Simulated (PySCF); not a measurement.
# C3H3N (acrylonitrile) at 6 levels

We compute a comparison of 6 runs (BHLYP/6-311+G**, PBE/6-311+G**, PBE0/6-311+G**, SVWN5/6-311+G**, r2SCAN/6-311+G**, wB97X/6-311+G**) of C3H3N (acrylonitrile). 

The results are computed with PySCF 2.14.0.

1 further run of the same task is left out (set aside as unsound or not needed).

**What is known from experiment.**

Vinyl cyanide (C₃H₃N), free molecule: rotational constants, level spacings and dipole moment

Q: What are the rotational constants of the ground vibrational state?
A: For the main isotopologue in the gas, rotational spectroscopy gives A = 49850.69655 ± 0.00043 MHz, B = 4971.212565 ± 0.000037 MHz and C = 4513.828516 ± 0.000039 MHz, quoted from earlier work [1]. These constants include zero-point motion, whose effect is far larger than the stated uncertainties. A calculated equilibrium geometry therefore needs a vibrational correction before the comparison means anything at this precision.

Q: How do the constants change when the molecule vibrates?
A: Coupled fits to laboratory spectra, largely broadband and taken at room temperature, show shifts in both directions [1]. In the ν₁₀ state all three constants fall, to A = 49550.03 ± 0.63, B = 4965.6692 ± 0.0098 and C = 4509.6228 ± 0.0013 MHz [1]. In the combination state ν₁₁ + ν₁₅ they rise, to 49890.72 ± 0.61, 4992.6723 ± 0.0070 and 4531.6029 ± 0.0013 MHz [1]. The largest changes are in A, which is 51864.336 ± 0.036 MHz in 2ν₁₅ but 47990.329 ± 0.047 MHz in 3ν₁₁ [1]. The ν₁₄ state lies between these two, at 50344.872 ± 0.021 MHz [1].

Q: Which vibrational energies are known from the same spectra?
A: Perturbations in the rotational spectrum fix the spacings between interacting levels very closely. The ν₁₁ + ν₁₅ level lies 2.391494 ± 0.000005 cm⁻¹ above ν₁₀, and 2ν₁₁ + ν₁₅ lies 6.44502 ± 0.00003 cm⁻¹ above ν₁₀ + ν₁₁ [1]. Above 2ν₁₅, ν₁₄ follows at 18.31812 ± 0.00002 cm⁻¹ and 3ν₁₁ at 23.16415 ± 0.00003 cm⁻¹ [1]. These are differences between anharmonic levels, not fundamental frequencies. Harmonic calculations can easily err by more than the smaller gaps, and may even reverse the order of the levels.

Q: What is the dipole moment?
A: The larger component, μₐ, is 3.815 ± 0.012 D from earlier laboratory work [2]. The smaller one, μ_b, is less settled: laboratory determinations quoted from 1985 and 2011 gave 0.894 ± 0.068 D and 0.687 ± 0.008 D [2]. Relative intensities of a-type and b-type lines from the cold interstellar cloud TMC-1 give 0.80 ± 0.03 D, with μₐ held at the laboratory value [2].

Q: Which value of μ_b suits a comparison best?
A: The astronomical study finds that the previously derived μ_b cannot reproduce its b-type intensities [2]. Its own result lies between the 1985 and 2011 values, and differs from the 2011 one by more than the combined uncertainties. Until the disagreement is resolved, a calculated μ_b is better set against the range of these three values than against the one with the smallest stated error.

Sources

[1] "Laboratory Characterization and Astrophysical Detection of Vibrationally Excited States of Vinyl Cyanide in Orion-KL" (2014, arXiv:1407.4363)
[2] "CN and CCH derivatives of ethylene and ethane: Confirmation of the detection of CH$_3$CH$_2$CCH in TMC-1" (2024, arXiv:2404.07585)

This is context; the session makes no direct comparison.

## Step 1: The molecule

C3H3N has 7 atoms, charge 0, and is taken as a singlet. SMILES: `C=CC#N`. One bond was lengthened or shortened from a relaxed shape.

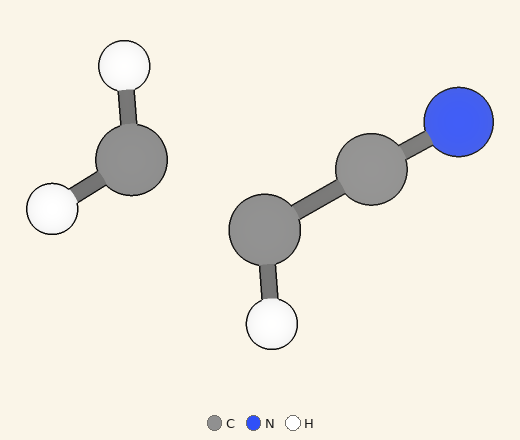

The structure, seen from a chosen angle (carbon grey, nitrogen blue, hydrogen white).

## Step 2: A single-point energy at BHLYP/6-311+G(d,p) (run 1)

Input file input.py:

```python
from pyscf import gto, dft

molecule = gto.M(
    atom='''
C     -0.814541     1.046829    -0.542533
C      0.371580     0.105220     0.289410
C      0.413320    -1.315880     0.218830
N      0.465120    -2.465750     0.175380
H     -1.578331     0.583969    -1.155273
H     -0.814201     2.126689    -0.464483
H      1.135950     0.570750     0.902750
''',
    charge=0,
    spin=0,
    basis='6-311+g**',
    verbose=3,
    max_memory=1860,
)

mf = dft.RKS(molecule)
mf.xc = 'bhandhlyp'
mf.grids.level = 5
mf.conv_tol = 1e-10
mf.kernel()
if not mf.converged:
    mf = mf.newton().run(mf.mo_coeff, mf.mo_occ)

e_tot = mf.e_tot
print('Final energy', e_tot)
```

Run with:

```bash
$ OMP_NUM_THREADS=1 python input.py
```

The log of the run:

```text
converged SCF energy = -170.671013600616
Final energy -170.67101360061645
```

Wall time 20 s (1 thread of Arm Neoverse V2, shared host); peak memory 0.54 GiB.

## Step 3: The energy at PBE/6-311+G(d,p) (run 2)

Input file start.xyz:

```xyz
7
C3H3N
C     -0.814541     1.046829    -0.542533
C      0.371580     0.105220     0.289410
C      0.413320    -1.315880     0.218830
N      0.465120    -2.465750     0.175380
H     -1.578331     0.583969    -1.155273
H     -0.814201     2.126689    -0.464483
H      1.135950     0.570750     0.902750
```

Input file calc.py:

```python
from pyscf import gto, dft

system = gto.Mole()
system.atom = 'start.xyz'
system.basis = '6-311+g**'
system.spin = 0
system.max_memory = 1860
system.charge = 0
system.verbose = 3
system.build()

mf = dft.RKS(system)
mf.xc = 'pbe'
mf.grids.level = 5
mf.conv_tol = 1e-10
mf.kernel()
if not mf.converged:
    mf = mf.newton().run(mf.mo_coeff, mf.mo_occ)

e_tot = mf.e_tot
print('Final energy', e_tot)
```

Run with:

```bash
$ OMP_NUM_THREADS=1 python calc.py
```

The log of the run:

```text
converged SCF energy = -170.58175588685
Final energy -170.5817558868501
```

Wall time 19 s (1 thread of Arm Neoverse V2, shared host); peak memory 0.54 GiB.

Runs 3 to 5 aren't shown in full; the table further down has their settings and results.

## Step 4: A single-point energy at wB97X/6-311+G(d,p) (run 6)

Input file run.py:

```python
from pyscf import gto, dft

mol = gto.Mole()
mol.atom = [
    ('C', (-0.814541, 1.046829, -0.542533)),
    ('C', (0.371580, 0.105220, 0.289410)),
    ('C', (0.413320, -1.315880, 0.218830)),
    ('N', (0.465120, -2.465750, 0.175380)),
    ('H', (-1.578331, 0.583969, -1.155273)),
    ('H', (-0.814201, 2.126689, -0.464483)),
    ('H', (1.135950, 0.570750, 0.902750)),
]
mol.spin = 0
mol.verbose = 3
mol.charge = 0
mol.max_memory = 1860
mol.basis = '6-311+g**'
mol.build()

mf = dft.RKS(mol, xc='wb97x')
mf.conv_tol = 1e-10
mf.grids.level = 5
mf.kernel()
if not mf.converged:
    mf = mf.newton().run(mf.mo_coeff, mf.mo_occ)

etot = mf.e_tot
print('Final energy', etot)
```

Run with:

```bash
$ OMP_NUM_THREADS=1 python run.py
```

The log of the run:

```text
converged SCF energy = -170.727990775974
Final energy -170.72799077597398
```

It took 31 s on 1 thread of Arm Neoverse V2, shared host; peak memory 0.54 GiB.

## Step 5: The series

```csv
run,level,energy (Eh),dipole moment (D),HOMO energy (eV),LUMO energy (eV),wall time
1,BHLYP/6-311+G**,-170.671014,4.37,-8.23,-2.27,20 s
2,PBE/6-311+G**,-170.581756,3.96,-6.55,-4.07,19 s
3,PBE0/6-311+G**,-170.574606,4.16,-7.47,-3.24,18 s
4,SVWN5/6-311+G**,-169.266361,4.06,-6.77,-4.30,14 s
5,r2SCAN/6-311+G**,-170.686870,4.09,-6.71,-4.01,44 s
6,wB97X/6-311+G**,-170.727991,4.26,-9.61,-1.19,31 s
```

## Step 6: What came out

| quantity | value |
| --- | --- |
| run 6: total energy | -170.72799 Eh |
| run 6: dipole moment | 4.26 D |
| run 6: HOMO energy | -9.61 eV |
| run 6: LUMO energy | -1.19 eV |
| run 6: HOMO–LUMO gap | 8.43 eV |

The dipole moment (its size) runs from 3.96 D (PBE/6-311+G**) to 4.37 D (BHLYP/6-311+G**). The HOMO–LUMO gap runs from 2.47 eV (SVWN5/6-311+G**) to 8.43 eV (wB97X/6-311+G**). Totals of different functionals can't be ranked against each other. All runs together took 2.4 min, the longest 44 s.
